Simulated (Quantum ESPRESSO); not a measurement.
**MnRh: the choice of smearing**

Two starts of MnRh are run at each rung of the smearing.

Program: Quantum ESPRESSO 7.5. Level of theory: PBE; plane waves with GBRV 1.5 PBE potentials, no spin-orbit coupling (settings of the first rung). Results are calculated unless marked as measured.

### Step 1. The starting structure

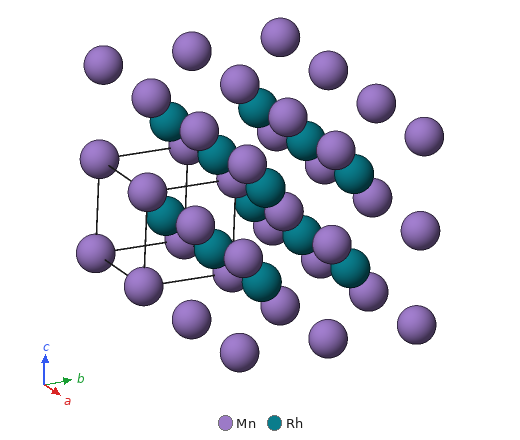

Start, viewed slightly off an axis; manganese light purple, rhodium blue. 3×2×2 cells are drawn. Some periodic images of atoms are drawn too.

The cell comes from the Crystallography Open Database.

### Step 2. Rung 1, start ferro +

ASE passes magmoms on as starting_magnetization. pw.x reads values of 1 or more as Bohr magnetons; where all are smaller, it reads them as fractions of the valence charge.

Input file pw.py:

```python
from ase import Atoms
from ase.calculators.espresso import Espresso, EspressoProfile

atoms = Atoms(['Mn', 'Rh'],
    cell=[[3.044, 0.0, 0.0],
         [0.0, 3.044, 0.0],
         [0.0, 0.0, 3.044]],
    scaled_positions=[[0.0, 0.0, 0.0],
         [0.5, 0.5, 0.5]],
    pbc=True,
    magmoms=[3.5, 0.0])
input_data = {
    'control': {'calculation': 'scf', 'prefix': 'pwscf', 'outdir': './tmp', 'disk_io': 'nowf'},
    'system': {'ecutwfc': 40.0, 'nbnd': 24, 'occupations': 'smearing', 'smearing': 'fd', 'degauss': 0.02204959, 'nspin': 2},
    'electrons': {'conv_thr': 4e-09, 'electron_maxstep': 150, 'mixing_beta': 0.3},
}
atoms.calc = Espresso(
    profile=EspressoProfile(command='mpirun -n 2 pw.x -nk 2', pseudo_dir='pseudo'),
    pseudopotentials={'Rh': 'rh_pbe_v1.4.uspp.F.UPF', 'Mn': 'mn_pbe_v1.5.uspp.F.UPF'},
    input_data=input_data,
    kpts=(10, 10, 10),
    koffset=(0, 0, 0))
atoms.get_potential_energy()
energy = atoms.calc.results['free_energy']
print(f'free energy: {energy:.6f} eV')
print('site moments (muB):', atoms.get_magnetic_moments().round(3))
```

Started as:

```bash
$ OMP_NUM_THREADS=1 python3 pw.py > pw.log
```

What it wrote:

```text
free energy: -5203.558549 eV
site moments (muB): [3.416 0.422]

--- espresso.pwo ---
Program PWSCF v.7.5 starts

Warning: card &CELL ignored
Warning: card &FCP ignored
Warning: card &RISM ignored

     Message from routine setup:
     using ibrav=0 with symmetry is DISCOURAGED, use correct ibrav instead

     K-points division:     npool     =       2
     Subspace diagonalization in iterative solution of the eigenvalue problem:

     bravais-lattice index     =            0
     lattice parameter (alat)  =       5.7523  a.u.
     unit-cell volume          =     190.3402 (a.u.)^3
     number of atoms/cell      =            2
     number of atomic types    =            2
     number of electrons       =        30.00
     number of Kohn-Sham states=           24
     kinetic-energy cutoff     =      40.0000  Ry
     charge density cutoff     =     160.0000  Ry
     scf convergence threshold =      4.0E-09
     mixing beta               =       0.3000
     number of iterations used =            8  plain     mixing
     Exchange-correlation=  SLA  PW   PBX  PBC
                           (   1   4   3   4   0   0   0)

     celldm(1)=   5.752326  celldm(2)=   0.000000  celldm(3)=   0.000000
     celldm(4)=   0.000000  celldm(5)=   0.000000  celldm(6)=   0.000000

     crystal axes: (cart. coord. in units of alat)
               a(1) = (   1.000000   0.000000   0.000000 )
               a(2) = (   0.000000   1.000000   0.000000 )
               a(3) = (   0.000000   0.000000   1.000000 )

     reciprocal axes: (cart. coord. in units 2 pi/alat)
               b(1) = (  1.000000  0.000000  0.000000 )
               b(2) = (  0.000000  1.000000  0.000000 )
               b(3) = (  0.000000  0.000000  1.000000 )

     PseudoPot. # 1 for Mn read from file:
     mn_pbe_v1.5.uspp.F.UPF
     Pseudo is Ultrasoft + core correction, Zval = 15.0

     PseudoPot. # 2 for Rh read from file:
     rh_pbe_v1.4.uspp.F.UPF
     Pseudo is Ultrasoft + core correction, Zval = 15.0

     atomic species   valence    mass     pseudopotential
     Mn               15.00    54.93804     Mn( 1.00)
     Rh               15.00   102.90550     Rh( 1.00)

     Starting magnetic structure
     atomic species   magnetization
     Mn              0.233
     Rh              0.000

     48 Sym. Ops., with inversion, found

   Cartesian axes

     site n.     atom                  positions (alat units)
         1        Mn     tau(   1) = (   0.0000000   0.0000000   0.0000000  )
         2        Rh     tau(   2) = (   0.5000000   0.5000000   0.5000000  )

     number of k points=    56  Fermi-Dirac smearing, width (Ry)=  0.0220
                       cart. coord. in units 2pi/alat
        k(    1) = (   0.0000000   0.0000000   0.0000000), wk =   0.0010000
        k(    2) = (   0.0000000   0.0000000   0.1000000), wk =   0.0060000
        k(    3) = (   0.0000000   0.0000000   0.2000000), wk =   0.0060000
        k(    4) = (   0.0000000   0.0000000   0.3000000), wk =   0.0060000
        k(    5) = (   0.0000000   0.0000000   0.4000000), wk =   0.0060000
        [... 51 further k-points ...]

     Dense  grid:     6619 G-vectors     FFT dimensions: (  24,  24,  24)

     Check: negative core charge=   -0.000047
     Generating pointlists ...
     new r_m :   0.3572 (alat units)  2.0549 (a.u.) for type    1
     new r_m :   0.3572 (alat units)  2.0549 (a.u.) for type    2

     Initial potential from superposition of free atoms

     starting charge      28.9998, renormalised to      30.0000

     negative rho (up, down):  2.511E-02 2.517E-02
     Starting wfcs are   25 randomized atomic wfcs

     Self-consistent Calculation

     iteration #  1     ecut=    40.00 Ry     beta= 0.30
     Davidson diagonalization with overlap
     ethr =  1.00E-02,  avg # of iterations =  3.9

     negative rho (up, down):  2.507E-02 2.535E-02

     total energy              =    -382.03391423 Ry
     estimated scf accuracy    <       2.05673001 Ry

     total magnetization       =     2.92 Bohr mag/cell
     absolute magnetization    =     2.93 Bohr mag/cell

     iteration #  2     ecut=    40.00 Ry     beta= 0.30
     Davidson diagonalization with overlap
     ethr =  6.86E-03,  avg # of iterations =  2.1

     negative rho (up, down):  2.535E-02 2.570E-02

     total energy              =    -381.78742201 Ry
     estimated scf accuracy    <       5.53627100 Ry

     total magnetization       =     2.05 Bohr mag/cell
     absolute magnetization    =     2.08 Bohr mag/cell

     [... further iterations left out ...]

     iteration # 12     ecut=    40.00 Ry     beta= 0.30
     Davidson diagonalization with overlap
     ethr =  3.33E-09,  avg # of iterations =  1.0

     negative rho (up, down):  2.469E-02 2.662E-02

     total energy              =    -382.45453260 Ry
     estimated scf accuracy    <       0.00000005 Ry

     total magnetization       =     3.93 Bohr mag/cell
     absolute magnetization    =     4.00 Bohr mag/cell

     iteration # 13     ecut=    40.00 Ry     beta= 0.30
     Davidson diagonalization with overlap
     ethr =  1.67E-10,  avg # of iterations =  1.8

     negative rho (up, down):  2.469E-02 2.662E-02

     Magnetic moment per site  (integrated on atomic sphere of radius R)
     atom   1 (R=0.357)  charge= 13.4809  magn=  3.4161
     atom   2 (R=0.357)  charge= 13.0479  magn=  0.4216

     End of self-consistent calculation

     Number of k-points >= 100: set verbosity='high' to print the bands.

     the Fermi energy is    17.8948 ev

!    total energy              =    -382.45453261 Ry
     estimated scf accuracy    <          2.2E-09 Ry
     smearing contrib. (-TS)   =      -0.04158960 Ry
     internal energy E=F+TS    =    -382.41294301 Ry

     The total energy is F=E-TS. E is the sum of the following terms:
     one-electron contribution =    -122.75972313 Ry
     hartree contribution      =      81.63936633 Ry
     xc contribution           =     -56.59819297 Ry
     ewald contribution        =    -284.69439324 Ry

     total magnetization       =     3.93 Bohr mag/cell
     absolute magnetization    =     4.00 Bohr mag/cell

     convergence has been achieved in  13 iterations

=------------------------------------------------------------------------------=
   JOB DONE.
=------------------------------------------------------------------------------=
```

The job ended after 14 s (2 MPI ranks of Intel Xeon Platinum 8488C (Sapphire Rapids), shared host; peak memory 0.27 GiB).

Spin moment in the atom's sphere by atom:

| atom | spin moment in the atom's sphere (μB) |
| --- | --- |
| Mn1 | 3.42 |
| Rh2 | 0.42 |

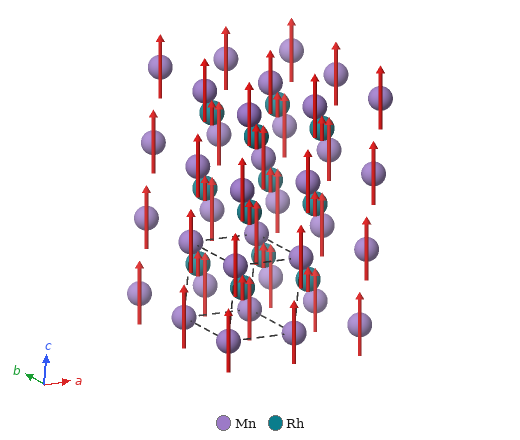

Spin moment in the atom's sphere as arrows, the longest 3.42 μB. Up and down stand for the sign. Arrows give size and sign along the axis of quantisation, drawn up and down the page. Each arrow also spans its atom, so small moments look longer than they are. 2×2×3 cells are drawn. Some periodic images of atoms are drawn too.

Read from the output:

| Quantity | Value |
| --- | --- |
| magnetization | 3.932 μB |
| final state | ferromagnetic |

### Step 3. Rung 1, start antiferro q=(1/2,1/2,1/2) +-

The wavevector q is in fractions of the reciprocal vectors of the crystal's primitive cell, as the cells of these inputs are built from it; moments change sign between cells as cos(2π q·R).

Input file pw.py:

```python
from ase import Atoms
from ase.calculators.espresso import Espresso, EspressoProfile

atoms = Atoms(['Mn', 'Mn', 'Rh', 'Rh'],
    cell=[[6.088, 0.0, 0.0],
         [3.044, 3.044, 0.0],
         [3.044, 0.0, 3.044]],
    scaled_positions=[[0.0, 0.0, 0.0],
         [0.5, 0.0, 0.0],
         [0.75, 0.5, 0.5],
         [0.25, 0.5, 0.5]],
    pbc=True,
    magmoms=[3.5, -3.5, 0.0, 0.0])
input_data = {
    'control': {'calculation': 'scf', 'prefix': 'pwscf', 'outdir': './tmp', 'disk_io': 'nowf'},
    'system': {'ecutwfc': 40.0, 'nbnd': 39, 'occupations': 'smearing', 'smearing': 'fd', 'degauss': 0.02204959, 'nspin': 2},
    'electrons': {'conv_thr': 8e-09, 'electron_maxstep': 150, 'mixing_beta': 0.3},
}
atoms.calc = Espresso(
    profile=EspressoProfile(command='mpirun -n 2 pw.x -nk 2', pseudo_dir='pseudo'),
    pseudopotentials={'Rh': 'rh_pbe_v1.4.uspp.F.UPF', 'Mn': 'mn_pbe_v1.5.uspp.F.UPF'},
    input_data=input_data,
    kpts=(5, 10, 10),
    koffset=(0, 0, 0))
atoms.get_potential_energy()
energy = atoms.calc.results['free_energy']
print(f'free energy: {energy:.6f} eV')
print('site moments (muB):', atoms.get_magnetic_moments().round(3))
```

Started as:

```bash
$ OMP_NUM_THREADS=1 python3 pw.py > pw.log
```

What it wrote:

```text
     [... lines left out ...]
free energy: -10407.115200 eV
site moments (muB): [ 3.384 -3.384  0.     0.   ]
--- espresso.pwo ---
Program PWSCF v.7.5 starts
     [... lines left out ...]
     number of atoms/cell      =            4
     [... lines left out ...]
     number of electrons       =        60.00
     number of Kohn-Sham states=           39
     kinetic-energy cutoff     =      40.0000  Ry
     charge density cutoff     =     160.0000  Ry
     scf convergence threshold =      8.0E-09
     [... lines left out ...]
     48 Sym. Ops., with inversion, found
     [... lines left out ...]
     number of k points=    28  Fermi-Dirac smearing, width (Ry)=  0.0220
     [... lines left out ...]
     iteration # 15     ecut=    40.00 Ry     beta= 0.30
     [... lines left out ...]
     Magnetic moment per site  (integrated on atomic sphere of radius R)
     atom   1 (R=0.179)  charge= 13.4818  magn=  3.3837
     atom   2 (R=0.179)  charge= 13.4817  magn= -3.3837
     atom   3 (R=0.179)  charge= 13.0534  magn=  0.0000
     atom   4 (R=0.179)  charge= 13.0534  magn=  0.0000
     [... lines left out ...]
     the Fermi energy is    17.8517 ev
!    total energy              =    -764.90892570 Ry
     estimated scf accuracy    <          2.4E-09 Ry
     smearing contrib. (-TS)   =      -0.09409224 Ry
     [... lines left out ...]
     total magnetization       =     0.00 Bohr mag/cell
     absolute magnetization    =     7.20 Bohr mag/cell
     convergence has been achieved in  15 iterations
```

It took 44 s on 2 MPI ranks; peak memory 0.34 GiB; 88 s of CPU time.

Spin moment in the atom's sphere by atom:

| atom | spin moment in the atom's sphere (μB) |
| --- | --- |
| Mn1 | 3.38 |
| Mn2 | -3.38 |
| Rh3 | 0.00 |
| Rh4 | 0.00 |

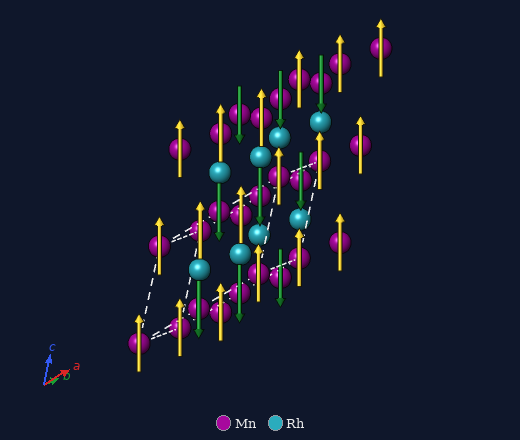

Spin moment in the atom's sphere as arrows, the longest 3.38 μB. Up and down stand for the sign. Arrows give size and sign along the axis of quantisation, drawn up and down the page. The two directions have two colours. 1×2×2 cells are drawn. Some periodic images of atoms are drawn too.

This step gave:

```
magnetization : 0 μB
final state   : antiferromagnetic
```

### Step 4. Rung 2, start ferro +

Input file pw.py:

```python
from ase import Atoms
from ase.calculators.espresso import Espresso, EspressoProfile

atoms = Atoms(['Mn', 'Rh'],
    cell=[[3.044, 0.0, 0.0],
         [0.0, 3.044, 0.0],
         [0.0, 0.0, 3.044]],
    scaled_positions=[[0.0, 0.0, 0.0],
         [0.5, 0.5, 0.5]],
    pbc=True,
    magmoms=[3.5, 0.0])
input_data = {
    'control': {'calculation': 'scf', 'prefix': 'pwscf', 'outdir': './tmp', 'disk_io': 'nowf'},
    'system': {'ecutwfc': 40.0, 'nbnd': 24, 'occupations': 'smearing', 'smearing': 'fd', 'degauss': 0.00734986, 'nspin': 2},
    'electrons': {'conv_thr': 4e-09, 'electron_maxstep': 150, 'mixing_beta': 0.3},
}
atoms.calc = Espresso(
    profile=EspressoProfile(command='mpirun -n 2 pw.x -nk 2', pseudo_dir='pseudo'),
    pseudopotentials={'Rh': 'rh_pbe_v1.4.uspp.F.UPF', 'Mn': 'mn_pbe_v1.5.uspp.F.UPF'},
    input_data=input_data,
    kpts=(10, 10, 10),
    koffset=(0, 0, 0))
atoms.get_potential_energy()
energy = atoms.calc.results['free_energy']
print(f'free energy: {energy:.6f} eV')
print('site moments (muB):', atoms.get_magnetic_moments().round(3))
```

Started as:

```bash
$ OMP_NUM_THREADS=1 python3 pw.py > pw.log
```

What it wrote:

```text
     [... lines left out ...]
free energy: -5203.334835 eV
site moments (muB): [3.502 0.526]
--- espresso.pwo ---
Program PWSCF v.7.5 starts
     [... lines left out ...]
     number of atoms/cell      =            2
     [... lines left out ...]
     number of electrons       =        30.00
     number of Kohn-Sham states=           24
     kinetic-energy cutoff     =      40.0000  Ry
     charge density cutoff     =     160.0000  Ry
     scf convergence threshold =      4.0E-09
     [... lines left out ...]
     48 Sym. Ops., with inversion, found
     [... lines left out ...]
     number of k points=    56  Fermi-Dirac smearing, width (Ry)=  0.0073
     [... lines left out ...]
     iteration # 13     ecut=    40.00 Ry     beta= 0.30
     [... lines left out ...]
     Magnetic moment per site  (integrated on atomic sphere of radius R)
     atom   1 (R=0.357)  charge= 13.4776  magn=  3.5021
     atom   2 (R=0.357)  charge= 13.0511  magn=  0.5259
     [... lines left out ...]
     the Fermi energy is    17.8040 ev
!    total energy              =    -382.43808990 Ry
     estimated scf accuracy    <          1.8E-09 Ry
     smearing contrib. (-TS)   =      -0.00367431 Ry
     [... lines left out ...]
     total magnetization       =     4.12 Bohr mag/cell
     absolute magnetization    =     4.19 Bohr mag/cell
     convergence has been achieved in  13 iterations
```

It took 15 s on 2 MPI ranks; peak memory 0.27 GiB; 28 s of CPU time.

This step gave:

```
magnetization  : 4.119 μB
final state    : ferromagnetic
largest moment : 3.502 μB
```

### Step 5. Rung 2, start antiferro q=(1/2,1/2,1/2) +-

Input file pw.py:

```python
from ase import Atoms
from ase.calculators.espresso import Espresso, EspressoProfile

atoms = Atoms(['Mn', 'Mn', 'Rh', 'Rh'],
    cell=[[6.088, 0.0, 0.0],
         [3.044, 3.044, 0.0],
         [3.044, 0.0, 3.044]],
    scaled_positions=[[0.0, 0.0, 0.0],
         [0.5, 0.0, 0.0],
         [0.75, 0.5, 0.5],
         [0.25, 0.5, 0.5]],
    pbc=True,
    magmoms=[3.5, -3.5, 0.0, 0.0])
input_data = {
    'control': {'calculation': 'scf', 'prefix': 'pwscf', 'outdir': './tmp', 'disk_io': 'nowf'},
    'system': {'ecutwfc': 40.0, 'nbnd': 39, 'occupations': 'smearing', 'smearing': 'fd', 'degauss': 0.00734986, 'nspin': 2},
    'electrons': {'conv_thr': 8e-09, 'electron_maxstep': 150, 'mixing_beta': 0.3},
}
atoms.calc = Espresso(
    profile=EspressoProfile(command='mpirun -n 2 pw.x -nk 2', pseudo_dir='pseudo'),
    pseudopotentials={'Rh': 'rh_pbe_v1.4.uspp.F.UPF', 'Mn': 'mn_pbe_v1.5.uspp.F.UPF'},
    input_data=input_data,
    kpts=(5, 10, 10),
    koffset=(0, 0, 0))
atoms.get_potential_energy()
energy = atoms.calc.results['free_energy']
print(f'free energy: {energy:.6f} eV')
print('site moments (muB):', atoms.get_magnetic_moments().round(3))
```

Started as:

```bash
$ OMP_NUM_THREADS=1 python3 pw.py > pw.log
```

What it wrote:

```text
     [... lines left out ...]
free energy: -10406.540185 eV
site moments (muB): [ 3.553 -3.553  0.     0.   ]
--- espresso.pwo ---
Program PWSCF v.7.5 starts
     [... lines left out ...]
     number of atoms/cell      =            4
     [... lines left out ...]
     number of electrons       =        60.00
     number of Kohn-Sham states=           39
     kinetic-energy cutoff     =      40.0000  Ry
     charge density cutoff     =     160.0000  Ry
     scf convergence threshold =      8.0E-09
     [... lines left out ...]
     48 Sym. Ops., with inversion, found
     [... lines left out ...]
     number of k points=    28  Fermi-Dirac smearing, width (Ry)=  0.0073
     [... lines left out ...]
     iteration # 16     ecut=    40.00 Ry     beta= 0.30
     [... lines left out ...]
     Magnetic moment per site  (integrated on atomic sphere of radius R)
     atom   1 (R=0.179)  charge= 13.4800  magn=  3.5527
     atom   2 (R=0.179)  charge= 13.4800  magn= -3.5527
     atom   3 (R=0.179)  charge= 13.0666  magn=  0.0000
     atom   4 (R=0.179)  charge= 13.0666  magn=  0.0000
     [... lines left out ...]
     the Fermi energy is    17.7823 ev
!    total energy              =    -764.86666286 Ry
     estimated scf accuracy    <          8.3E-10 Ry
     smearing contrib. (-TS)   =      -0.01161217 Ry
     [... lines left out ...]
     total magnetization       =     0.00 Bohr mag/cell
     absolute magnetization    =     7.55 Bohr mag/cell
     convergence has been achieved in  16 iterations
```

The job ended after 48 s (2 MPI ranks; peak memory 0.35 GiB; 96 s of CPU time).

This step gave:

```yaml
magnetization: 0 μB
final_state: antiferromagnetic
largest_moment: 3.553 μB
```

### Step 6. Rung 3, start ferro +

Input file pw.py:

```python
from ase import Atoms
from ase.calculators.espresso import Espresso, EspressoProfile

atoms = Atoms(['Mn', 'Rh'],
    cell=[[3.044, 0.0, 0.0],
         [0.0, 3.044, 0.0],
         [0.0, 0.0, 3.044]],
    scaled_positions=[[0.0, 0.0, 0.0],
         [0.5, 0.5, 0.5]],
    pbc=True,
    magmoms=[3.5, 0.0])
input_data = {
    'control': {'calculation': 'scf', 'prefix': 'pwscf', 'outdir': './tmp', 'disk_io': 'nowf'},
    'system': {'ecutwfc': 40.0, 'nbnd': 24, 'occupations': 'smearing', 'smearing': 'fd', 'degauss': 0.00183747, 'nspin': 2},
    'electrons': {'conv_thr': 4e-09, 'electron_maxstep': 150, 'mixing_beta': 0.3},
}
atoms.calc = Espresso(
    profile=EspressoProfile(command='mpirun -n 2 pw.x -nk 2', pseudo_dir='pseudo'),
    pseudopotentials={'Rh': 'rh_pbe_v1.4.uspp.F.UPF', 'Mn': 'mn_pbe_v1.5.uspp.F.UPF'},
    input_data=input_data,
    kpts=(10, 10, 10),
    koffset=(0, 0, 0))
atoms.get_potential_energy()
energy = atoms.calc.results['free_energy']
print(f'free energy: {energy:.6f} eV')
print('site moments (muB):', atoms.get_magnetic_moments().round(3))
```

Started as:

```bash
$ OMP_NUM_THREADS=1 python3 pw.py > pw.log
```

What it wrote:

```text
     [... lines left out ...]
free energy: -5203.312225 eV
site moments (muB): [3.49  0.538]
--- espresso.pwo ---
Program PWSCF v.7.5 starts
     [... lines left out ...]
     number of atoms/cell      =            2
     [... lines left out ...]
     number of electrons       =        30.00
     number of Kohn-Sham states=           24
     kinetic-energy cutoff     =      40.0000  Ry
     charge density cutoff     =     160.0000  Ry
     scf convergence threshold =      4.0E-09
     [... lines left out ...]
     48 Sym. Ops., with inversion, found
     [... lines left out ...]
     number of k points=    56  Fermi-Dirac smearing, width (Ry)=  0.0018
     [... lines left out ...]
     iteration # 13     ecut=    40.00 Ry     beta= 0.30
     [... lines left out ...]
     Magnetic moment per site  (integrated on atomic sphere of radius R)
     atom   1 (R=0.357)  charge= 13.4769  magn=  3.4896
     atom   2 (R=0.357)  charge= 13.0507  magn=  0.5382
     [... lines left out ...]
     the Fermi energy is    17.8008 ev
!    total energy              =    -382.43642815 Ry
     estimated scf accuracy    <          3.7E-09 Ry
     smearing contrib. (-TS)   =      -0.00017585 Ry
     [... lines left out ...]
     total magnetization       =     4.12 Bohr mag/cell
     absolute magnetization    =     4.19 Bohr mag/cell
     convergence has been achieved in  13 iterations
```

Run time: 15 s. Hardware: 2 MPI ranks; peak memory 0.27 GiB.

Read from the output:

* magnetization: 4.117 μB
* final state: ferromagnetic
* largest moment: 3.490 μB

(Part 1 of 2 ends here.)

[Logs and program files are shortened in this print: banners, set-up blocks, solver, clock and traceback lines can be left out without a mark of their own.]

[Logs are printed without paths, hosts, clocks, repeated set-up lines and the standing remarks that a program may print on its own settings, such as how far it seeks lower states.]

[Hosts, paths, dates, database ids (printed as entryN), source tags and the programs' standing remarks are cut or masked in the printed files.]

[Where a cell is said to come from a database of computed structures, the database is the Materials Project.]
